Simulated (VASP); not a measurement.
# RuSe₂: electron bands

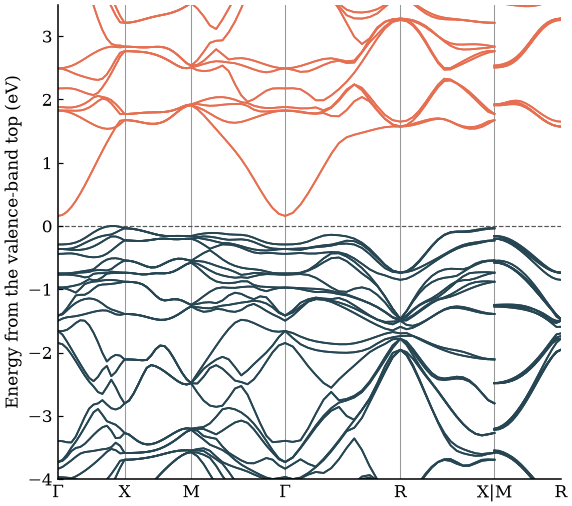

RuSe₂ in the cubic space group Pa3̄, with a = 5.934 Å. The bands below were calculated in VASP with the PBEsol functional and spin–orbit coupling (6 × 6 × 6 k-points). Zero is the top of the valence band.

On the lines shown, the highest filled state is between X and Γ (about 20 % of the way from X), the lowest empty one at Γ. That makes an indirect gap of 0.16 eV. Vertical transitions start at 0.45 eV, at Γ. Gaps from PBEsol tend to fall short of measured ones, often by a third or more.

Run time: 13 min on 8 MPI ranks of Intel Xeon Platinum 8488C (Sapphire Rapids), shared host (VASP, SCF and bands, PBEsol, spin-orbit, RuSe2, 12 atoms, k-mesh 6×6×6, cutoff 400 eV).
